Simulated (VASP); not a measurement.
# Neighbours in K₂NiF₄, shell by shell

K₂NiF₄, tetragonal, space group I4/mmm (No. 139), with a = 3.966 Å and c = 12.838 Å. Cell and atoms were relaxed with PBEsol with D3(BJ) dispersion in VASP.

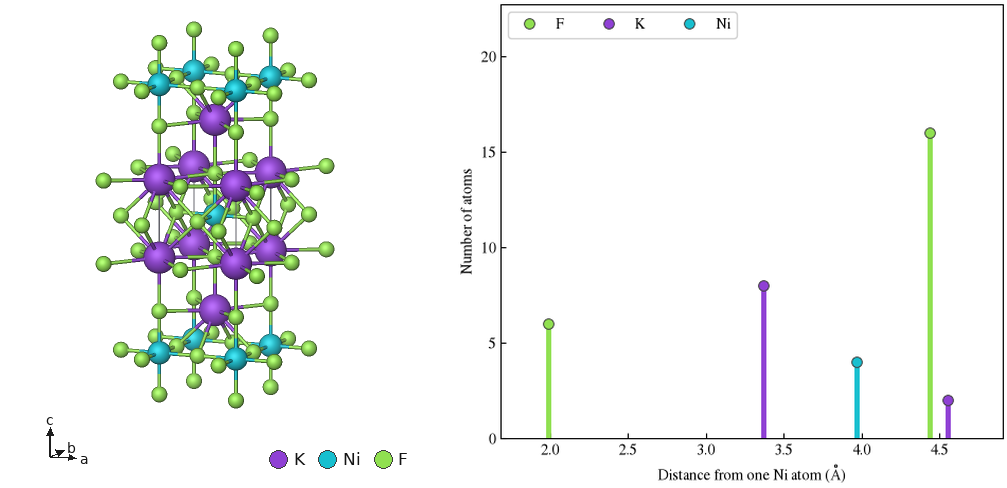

Counting outward from one Ni, the atoms come in shells: 6 F at 1.99 Å, 8 K at 3.37 Å, 4 Ni at 3.97 Å and 16 F at 4.44 Å. These are the distances at which a pair distribution function of the crystal peaks. The nearest other Ni atoms lie 3.97 Å away, 2.00 times as far as the first shell.

| distance (Å) | element | atoms |
| --- | --- | --- |
| 1.986 | F | 6 |
| 3.368 | K | 8 |
| 3.966 | Ni | 4 |
| 4.436 | F | 16 |
| 4.553 | K | 2 |

The relaxed cell's volume is 4.2 % smaller than the measured one.

Measured cost: 19 min on 2 MPI ranks of AMD EPYC 7R43 (Zen 3), shared host (VASP, cell relaxation, PBEsol+D3(BJ), spin-polarised, K2NiF4, 7 atoms, k-mesh 6×6×6, cutoff 560 eV).
